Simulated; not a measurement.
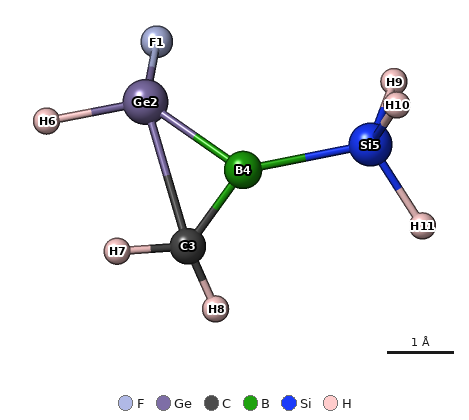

*The structure as given in the input (ball-and-stick view, seen at a tilt; atoms are numbered from 1 in the order of the input). Sticks mark near contacts.*

Molecular dynamics, with input and output: CH$_{6}$BFGeSi (part 1 of 2)

- system: CH$_{6}$BFGeSi, SMILES [F][GeH]1[CH2][B]1[SiH3]
- method: RKS PBE-d3bjatm/def2-SVP

The geometry comes from this level: PBE0-D4/def2-TZVP. Figures and captions count atoms from 1; the log counts them from 0 in places.

Log:
```
Functional definition: PBE
  name "PBE"
  cite "Perdew, Burke & Ernzerhof, Phys. Rev. Lett. 77, 3865 (1996) doi:10.1103/PhysRevLett.77.3865"
  parent pbe
  parameter kappa = 0.804
  parameter beta = 0.06672455060314922
  exchange = pbe_x(kappa = kappa, mu = beta*pi^2/3)
  correlation = pbe_c(beta = beta)
1355 factors; their error is unknown
mean field evaluation 1: about -68879.6060 eV, gradient 7.0e1 eV
mean field evaluation 2: about -68816.1404 eV, gradient 1.5e2 eV
mean field evaluation 4: about -68889.9454 eV, gradient 3.0e1 eV
mean field evaluation 8: about -68892.0230 eV, gradient 2.4e-1 eV
mean field evaluation 16: about -68891.9300 eV, gradient 7.0e-4 eV
mean field -68891.93000562 eV, -2531.7317310794 hartree, gradient 7.7e-5 eV, S^2 0.000000; 0 other end points of the search recorded, 0 dependent functions left out
the calculation of the forces begins
reference -68891.93004485 eV, -2531.7317325210 hartree; 36, 36 occupied and 86, 86 virtual orbitals, 1355 factors
md step     0: t =     0.00 fs  T =   500.0 K  F+E_penalty+E_count = -68892.16628596 eV  E_kin = 0.581670 eV  conserved = -68891.58461597 eV  (28 SCF iters)
these checks for a lower state are left out or cut short: starts, cluster_reference, orbital_swaps, neighbouring_geometries, increment
1355 factors; their error is unknown
mean field -68891.91602183 eV, -2531.7312171845 hartree, gradient 1.2e-5 eV, S^2 0.000000; 0 other end points of the search recorded, 0 dependent functions left out
the calculation of the forces begins
reference -68891.91606102 eV, -2531.7312186247 hartree; 36, 36 occupied and 86, 86 virtual orbitals, 1355 factors
md step     1: t =     1.00 fs  T =   489.3 K  F+E_penalty+E_count = -68892.15240000 eV  E_kin = 0.569249 eV  conserved = -68891.58315087 eV  (32 SCF iters, 3 dispersion substeps)
[... from here on the SCF iterations and repeated set-up lines of each step are left out, up to the last step ...]
md step     2: t =     2.00 fs  T =   416.3 K  F+E_penalty+E_count = -68892.06245948 eV  E_kin = 0.484298 eV  conserved = -68891.57816109 eV  (32 SCF iters, 3 dispersion substeps)
md step     3: t =     3.00 fs  T =   339.0 K  F+E_penalty+E_count = -68891.96903337 eV  E_kin = 0.394407 eV  conserved = -68891.57462670 eV  (33 SCF iters, 3 dispersion substeps)
md step     4: t =     4.00 fs  T =   302.7 K  F+E_penalty+E_count = -68891.92660857 eV  E_kin = 0.352167 eV  conserved = -68891.57444184 eV  (34 SCF iters, 3 dispersion substeps)
md step     5: t =     5.00 fs  T =   310.2 K  F+E_penalty+E_count = -68891.93829411 eV  E_kin = 0.360921 eV  conserved = -68891.57737347 eV  (33 SCF iters, 3 dispersion substeps)
md step     6: t =     6.00 fs  T =   324.4 K  F+E_penalty+E_count = -68891.95892215 eV  E_kin = 0.377395 eV  conserved = -68891.58152671 eV  (33 SCF iters, 3 dispersion substeps)
md step     7: t =     7.00 fs  T =   297.1 K  F+E_penalty+E_count = -68891.92826744 eV  E_kin = 0.345674 eV  conserved = -68891.58259390 eV  (33 SCF iters, 3 dispersion substeps)
md step     8: t =     8.00 fs  T =   224.4 K  F+E_penalty+E_count = -68891.83801081 eV  E_kin = 0.261034 eV  conserved = -68891.57697640 eV  (34 SCF iters, 3 dispersion substeps)
md step     9: t =     9.00 fs  T =   174.2 K  F+E_penalty+E_count = -68891.77392818 eV  E_kin = 0.202637 eV  conserved = -68891.57129078 eV  (33 SCF iters, 3 dispersion substeps)
md step    10: t =    10.00 fs  T =   206.1 K  F+E_penalty+E_count = -68891.81501915 eV  E_kin = 0.239821 eV  conserved = -68891.57519791 eV  (33 SCF iters, 3 dispersion substeps)
md step    11: t =    11.00 fs  T =   280.2 K  F+E_penalty+E_count = -68891.90761238 eV  E_kin = 0.325926 eV  conserved = -68891.58168637 eV  (34 SCF iters, 3 dispersion substeps)
md step    12: t =    12.00 fs  T =   321.0 K  F+E_penalty+E_count = -68891.95536936 eV  E_kin = 0.373405 eV  conserved = -68891.58196453 eV  (34 SCF iters, 3 dispersion substeps)
md step    13: t =    13.00 fs  T =   315.8 K  F+E_penalty+E_count = -68891.94577880 eV  E_kin = 0.367352 eV  conserved = -68891.57842672 eV  (34 SCF iters, 3 dispersion substeps)
md step    14: t =    14.00 fs  T =   302.9 K  F+E_penalty+E_count = -68891.92807057 eV  E_kin = 0.352409 eV  conserved = -68891.57566109 eV  (34 SCF iters, 3 dispersion substeps)
md step    15: t =    15.00 fs  T =   317.4 K  F+E_penalty+E_count = -68891.94478512 eV  E_kin = 0.369240 eV  conserved = -68891.57554477 eV  (34 SCF iters, 3 dispersion substeps)
md step    16: t =    16.00 fs  T =   361.1 K  F+E_penalty+E_count = -68891.99819481 eV  E_kin = 0.420046 eV  conserved = -68891.57814906 eV  (31 SCF iters, 3 dispersion substeps)
md step    17: t =    17.00 fs  T =   400.7 K  F+E_penalty+E_count = -68892.04824161 eV  E_kin = 0.466186 eV  conserved = -68891.58205544 eV  (32 SCF iters, 3 dispersion substeps)
md step    18: t =    18.00 fs  T =   391.3 K  F+E_penalty+E_count = -68892.03844893 eV  E_kin = 0.455257 eV  conserved = -68891.58319198 eV  (33 SCF iters, 3 dispersion substeps)
md step    19: t =    19.00 fs  T =   327.9 K  F+E_penalty+E_count = -68891.95917455 eV  E_kin = 0.381447 eV  conserved = -68891.57772730 eV  (33 SCF iters, 3 dispersion substeps)
md step    20: t =    20.00 fs  T =   275.8 K  F+E_penalty+E_count = -68891.89288000 eV  E_kin = 0.320825 eV  conserved = -68891.57205530 eV  (32 SCF iters, 3 dispersion substeps)
md step    21: t =    21.00 fs  T =   293.5 K  F+E_penalty+E_count = -68891.91739924 eV  E_kin = 0.341451 eV  conserved = -68891.57594820 eV  (31 SCF iters, 3 dispersion substeps)
md step    22: t =    22.00 fs  T =   341.6 K  F+E_penalty+E_count = -68891.97988737 eV  E_kin = 0.397442 eV  conserved = -68891.58244530 eV  (33 SCF iters, 3 dispersion substeps)
md step    23: t =    23.00 fs  T =   346.8 K  F+E_penalty+E_count = -68891.98590555 eV  E_kin = 0.403448 eV  conserved = -68891.58245802 eV  (33 SCF iters, 3 dispersion substeps)
md step    24: t =    24.00 fs  T =   301.0 K  F+E_penalty+E_count = -68891.92848126 eV  E_kin = 0.350138 eV  conserved = -68891.57834304 eV  (32 SCF iters, 3 dispersion substeps)
md step    25: t =    25.00 fs  T =   250.2 K  F+E_penalty+E_count = -68891.86605585 eV  E_kin = 0.291016 eV  conserved = -68891.57503953 eV  (31 SCF iters, 3 dispersion substeps)
md step    26: t =    26.00 fs  T =   236.0 K  F+E_penalty+E_count = -68891.84927422 eV  E_kin = 0.274586 eV  conserved = -68891.57468791 eV  (33 SCF iters, 3 dispersion substeps)
md step    27: t =    27.00 fs  T =   263.1 K  F+E_penalty+E_count = -68891.88349040 eV  E_kin = 0.306082 eV  conserved = -68891.57740810 eV  (33 SCF iters, 3 dispersion substeps)
md step    28: t =    28.00 fs  T =   296.2 K  F+E_penalty+E_count = -68891.92620421 eV  E_kin = 0.344572 eV  conserved = -68891.58163234 eV  (33 SCF iters, 3 dispersion substeps)
md step    29: t =    29.00 fs  T =   285.8 K  F+E_penalty+E_count = -68891.91559419 eV  E_kin = 0.332516 eV  conserved = -68891.58307803 eV  (33 SCF iters, 3 dispersion substeps)
md step    30: t =    30.00 fs  T =   223.1 K  F+E_penalty+E_count = -68891.83734161 eV  E_kin = 0.259515 eV  conserved = -68891.57782615 eV  (33 SCF iters, 3 dispersion substeps)
md step    31: t =    31.00 fs  T =   171.4 K  F+E_penalty+E_count = -68891.77161937 eV  E_kin = 0.199435 eV  conserved = -68891.57218426 eV  (33 SCF iters, 3 dispersion substeps)
md step    32: t =    32.00 fs  T =   189.8 K  F+E_penalty+E_count = -68891.79670425 eV  E_kin = 0.220792 eV  conserved = -68891.57591229 eV  (33 SCF iters, 3 dispersion substeps)
md step    33: t =    33.00 fs  T =   240.4 K  F+E_penalty+E_count = -68891.86180642 eV  E_kin = 0.279624 eV  conserved = -68891.58218245 eV  (33 SCF iters, 3 dispersion substeps)
md step    34: t =    34.00 fs  T =   251.6 K  F+E_penalty+E_count = -68891.87466881 eV  E_kin = 0.292694 eV  conserved = -68891.58197435 eV  (33 SCF iters, 3 dispersion substeps)
md step    35: t =    35.00 fs  T =   217.4 K  F+E_penalty+E_count = -68891.83060806 eV  E_kin = 0.252944 eV  conserved = -68891.57766390 eV  (31 SCF iters, 3 dispersion substeps)
md step    36: t =    36.00 fs  T =   186.0 K  F+E_penalty+E_count = -68891.79056533 eV  E_kin = 0.216330 eV  conserved = -68891.57423565 eV  (32 SCF iters, 3 dispersion substeps)
md step    37: t =    37.00 fs  T =   200.2 K  F+E_penalty+E_count = -68891.80689628 eV  E_kin = 0.232909 eV  conserved = -68891.57398722 eV  (32 SCF iters, 3 dispersion substeps)
md step    38: t =    38.00 fs  T =   263.4 K  F+E_penalty+E_count = -68891.88348304 eV  E_kin = 0.306392 eV  conserved = -68891.57709099 eV  (32 SCF iters, 3 dispersion substeps)
md step    39: t =    39.00 fs  T =   335.5 K  F+E_penalty+E_count = -68891.97219659 eV  E_kin = 0.390330 eV  conserved = -68891.58186613 eV  (32 SCF iters, 3 dispersion substeps)
md step    40: t =    40.00 fs  T =   359.9 K  F+E_penalty+E_count = -68892.00261744 eV  E_kin = 0.418644 eV  conserved = -68891.58397360 eV  (33 SCF iters, 3 dispersion substeps)
md step    41: t =    41.00 fs  T =   318.2 K  F+E_penalty+E_count = -68891.94954456 eV  E_kin = 0.370151 eV  conserved = -68891.57939380 eV  (33 SCF iters, 3 dispersion substeps)
md step    42: t =    42.00 fs  T =   265.4 K  F+E_penalty+E_count = -68891.88252679 eV  E_kin = 0.308752 eV  conserved = -68891.57377484 eV  (32 SCF iters, 3 dispersion substeps)
md step    43: t =    43.00 fs  T =   260.1 K  F+E_penalty+E_count = -68891.87927070 eV  E_kin = 0.302559 eV  conserved = -68891.57671133 eV  (33 SCF iters, 3 dispersion substeps)
md step    44: t =    44.00 fs  T =   274.0 K  F+E_penalty+E_count = -68891.90096013 eV  E_kin = 0.318745 eV  conserved = -68891.58221503 eV  (31 SCF iters, 3 dispersion substeps)
md step    45: t =    45.00 fs  T =   246.8 K  F+E_penalty+E_count = -68891.86862392 eV  E_kin = 0.287122 eV  conserved = -68891.58150157 eV  (31 SCF iters, 3 dispersion substeps)
md step    46: t =    46.00 fs  T =   180.4 K  F+E_penalty+E_count = -68891.78680436 eV  E_kin = 0.209898 eV  conserved = -68891.57690680 eV  (32 SCF iters, 3 dispersion substeps)
md step    47: t =    47.00 fs  T =   127.2 K  F+E_penalty+E_count = -68891.72147829 eV  E_kin = 0.148016 eV  conserved = -68891.57346228 eV  (32 SCF iters, 3 dispersion substeps)
md step    48: t =    48.00 fs  T =   130.7 K  F+E_penalty+E_count = -68891.72545895 eV  E_kin = 0.152019 eV  conserved = -68891.57344027 eV  (32 SCF iters, 3 dispersion substeps)
md step    49: t =    49.00 fs  T =   191.0 K  F+E_penalty+E_count = -68891.79912330 eV  E_kin = 0.222222 eV  conserved = -68891.57690092 eV  (32 SCF iters, 3 dispersion substeps)
these checks for a lower state are left out or cut short: starts, cluster_reference, orbital_swaps, neighbouring_geometries, increment
1355 factors; their error is unknown
mean field -68891.64014640 eV, -2531.7210789493 hartree, gradient 2.6e-5 eV, S^2 0.000000; 0 other end points of the search recorded, 0 dependent functions left out
the calculation of the forces begins
reference -68891.64018588 eV, -2531.7210804003 hartree; 36, 36 occupied and 86, 86 virtual orbitals, 1355 factors
1355 factors; their error is unknown
mean field evaluation 416: about -68891.5865 eV, gradient 6.9e0 eV
mean field -68891.64014640 eV, -2531.7210789493 hartree, gradient 2.5e-5 eV, S^2 0.000000; 1 other end points of the search recorded, 0 dependent functions left out
the calculation of the forces begins
reference -68891.64018588 eV, -2531.7210804002 hartree; 36, 36 occupied and 86, 86 virtual orbitals, 1355 factors
md step    50: t =    50.00 fs  T =   264.2 K  F+E_penalty+E_count = -68891.88917137 eV  E_kin = 0.307338 eV  conserved = -68891.58183351 eV  (31 SCF iters, 3 dispersion substeps)
```

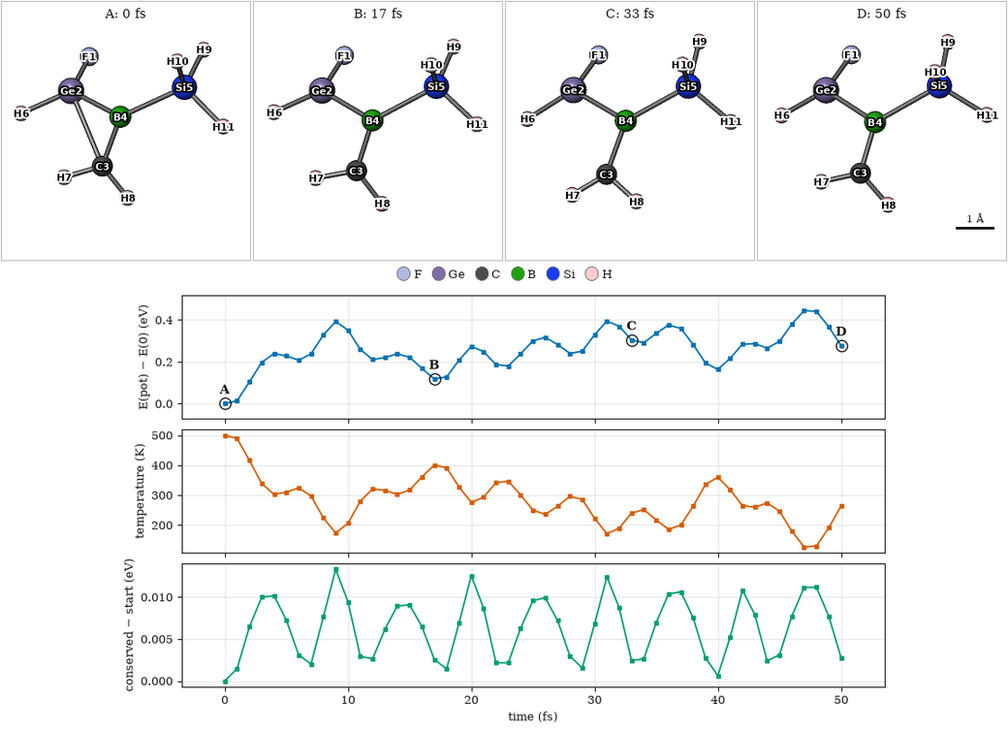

*Frames of the molecular dynamics (ball-and-stick, seen at a tilt) above the curves, on which the letters mark them.*

The trajectory kept here has 51 frames over 50 fs. The temperature starts at 500 K, ranges from 127 to 500 K and averages 240 K over the second half. The potential energy ends 0.277 eV above its first value. The conserved quantity stays within 0.013 eV. After an unweighted best fit of the last frame on the first, the root-mean-square displacement is 0.29 Å.

```
Total energy: -68891.88921086 eV, -2531.7302318993 hartree
Atom 0 at    -1.905473     0.957774     1.865904 Å, force    -0.630188     0.346137     0.072045 eV/Å
Atom 1 at    -0.207719     0.602536     1.757097 Å, force     0.345154    -0.604878    -0.250206 eV/Å
Atom 2 at     1.106113    -1.297261     0.360248 Å, force     0.091121    -1.233905     1.469235 eV/Å
Atom 3 at     0.424297    -0.102839    -0.005082 Å, force    -0.771157     1.503482    -1.907019 eV/Å
Atom 4 at    -0.330214     0.613150    -1.784637 Å, force     0.687878    -0.165793     0.456721 eV/Å
Atom 5 at     0.045267     0.000413     3.174546 Å, force     0.191261    -0.011308     0.163660 eV/Å
Atom 6 at     1.467169    -1.382422     1.420176 Å, force     0.331869    -0.518640    -0.549885 eV/Å
Atom 7 at     1.021796    -2.252746    -0.226848 Å, force     0.267797     0.502073     0.372473 eV/Å
Atom 8 at    -1.560360     1.396808    -1.517744 Å, force    -0.245302     0.455061    -0.005175 eV/Å
Atom 9 at     0.754836     1.423234    -2.485182 Å, force    -0.294359     0.077986     0.168101 eV/Å
Atom 10 at    -0.739240    -0.405117    -2.802821 Å, force     0.025927    -0.350215     0.010050 eV/Å
Dipole moment:     0.296246    -0.079743     0.401270 e Å
```

Trajectory as extended XYZ (Å, eV, eV/Å), 19 of the 51 frames kept, from step=0 to step=50:
```
11
Properties=species:S:1:pos:R:3:forces:R:3 step=0 time_fs=0.0 energy=-68892.16629 temperature=500.0
F    -1.8781    0.8904    2.0507   -0.7038   0.1225   0.1430
Ge   -0.1994    0.5787    1.7172    0.4682   0.1470  -0.1890
C     0.8561   -1.1843    0.5497    0.0449   0.0377   0.0024
B     0.4117    0.0533   -0.0762   -0.0573   0.3560  -0.2614
Si   -0.2639    0.6042   -1.8629    0.0645  -0.0683   0.2172
H     0.3444    0.1683    3.1010    0.1222  -0.1075   0.2420
H     1.3021   -1.3119    1.5393    0.2154  -0.0904   0.5072
H     0.7958   -2.1372    0.0223   -0.0232  -0.5210  -0.2944
H    -1.6574    1.1215   -1.7828   -0.3085   0.1225  -0.0072
H     0.5888    1.6943   -2.4139    0.1748   0.2414  -0.1369
H    -0.2346   -0.5343   -2.8237    0.0029  -0.2397  -0.2230
11
Properties=species:S:1:pos:R:3:forces:R:3 step=3 time_fs=3.0 energy=-68891.96903 temperature=339.0
F    -1.8857    0.8928    2.0393   -0.6076   0.1583   0.0364
Ge   -0.1986    0.5825    1.7231    0.1835   0.0949  -0.9203
C     0.8803   -1.2097    0.5223    0.2839  -1.3809   0.8967
B     0.4050    0.0654   -0.0904    0.4580  -0.9645   0.5934
Si   -0.2686    0.6070   -1.8553    0.4687   0.1165  -0.4223
H     0.2648    0.1842    3.0966    0.4449  -0.2796   0.8286
H     1.3441   -1.3396    1.5930   -0.6300   0.2950  -1.4238
H     0.8090   -2.2971    0.0679    0.0778   1.8755   0.4217
H    -1.6643    1.0816   -1.7674   -0.4456   0.3764  -0.0150
H     0.6585    1.6567   -2.4523   -0.2722  -0.0083   0.1203
H    -0.2717   -0.5140   -2.8417    0.0386  -0.2834  -0.1155
11
Properties=species:S:1:pos:R:3:forces:R:3 step=6 time_fs=6.0 energy=-68891.95892 temperature=324.4
F    -1.8961    0.8959    2.0282   -0.3883   0.1555  -0.0516
Ge   -0.1976    0.5864    1.7281    0.1490  -0.1518  -0.3799
C     0.9060   -1.2433    0.5006   -0.4275   0.5288   0.5290
B     0.4019    0.0699   -0.1001    0.8594  -1.9995   1.1547
Si   -0.2721    0.6101   -1.8490    0.0556   0.1015  -1.0381
H     0.2203    0.1785    3.1545    0.3137  -0.1223   0.1843
H     1.3404   -1.3444    1.5428   -0.1583   0.2996  -0.4615
H     0.8274   -2.3166    0.1404   -0.0484   0.9777  -0.3609
H    -1.7046    1.0720   -1.7537    0.1151   0.3165  -0.0612
H     0.7062    1.6197   -2.4811   -0.5322  -0.0828   0.2655
H    -0.3056   -0.5160   -2.8681    0.0618  -0.0232   0.2200
```

Time and hardware: the run behind this (11 atoms in its input) took 73 s (wall time) on 4 threads of Arm Neoverse V1. Launch command: `dft run in.yaml --threads 4 --pin off --events-out ev --progress --plain --max-ram 10444MiB`. The host was shared, and the program was a development build.
